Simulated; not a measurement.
# Phonon branches of PbSe

Clausthalite (PbSe) in the cubic space group Fm3̄m, a = 6.178 Å. Frequencies computed with r²SCAN from displaced atoms in supercells that cover a 6 × 6 × 6 mesh of wavevectors (a plane-wave cutoff of 500 eV and 6 × 6 × 6 k-points for the unit cell), at the computed lattice constants. The density of states is smoothed a little.

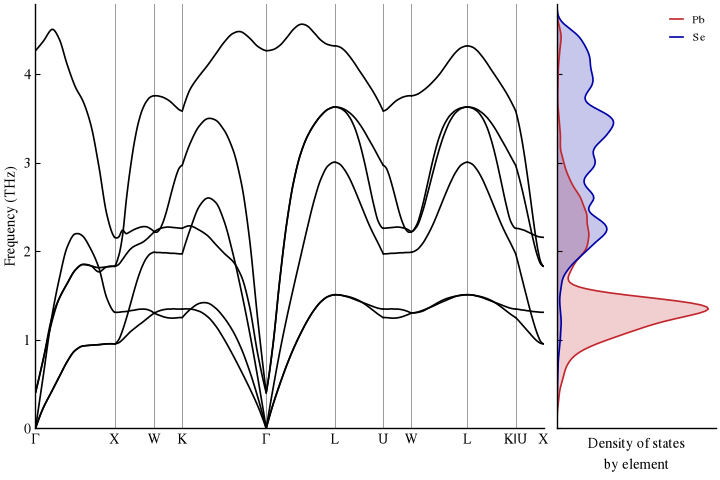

In the lowest 30 % of the frequency range Pb has 95 % of the density of states, in the highest quarter Se has 94 %. With these modes the heat capacity at 300 K is 99 % of the Dulong–Petit value. The zero-point energy comes to 14.6 meV per atom. Close to Γ the long-range electric field of the longitudinal optical vibrations matters: towards X the highest mode starts at 4.26 THz, while without that field no zone-centre mode would lie above 0.40 THz.

| point | frequencies (THz) |
| --- | --- |
| Γ | 0.00 (3×), 0.40 (2×), 4.26 |
| X | 0.95 (2×), 1.31, 1.83 (2×), 2.16 |
| W | 1.30 (2×), 1.99, 2.22 (2×), 3.75 |
| K | 1.25, 1.35, 1.97, 2.26, 2.97, 3.58 |
| L | 1.51 (2×), 3.00, 3.63 (2×), 4.32 |
| U | 1.25, 1.35, 1.97, 2.26, 2.97, 3.58 |

The lowest polar modes of PbSe at the zone centre depend strongly on volume, functional and k-points, so their values here are no measure of the real ones.

The run (finite-displacement phonons and thermal conductivity, r2SCAN, PbSe, 2 atoms in the unit cell, k-mesh 6×6×6, cutoff 500 eV, q-mesh 6×6×6, third-order supercell 3×3×3, dense mesh 17×17×17) took 2.7 min on 1 × NVIDIA GB200 with 18 threads of Arm Neoverse V2, shared host.
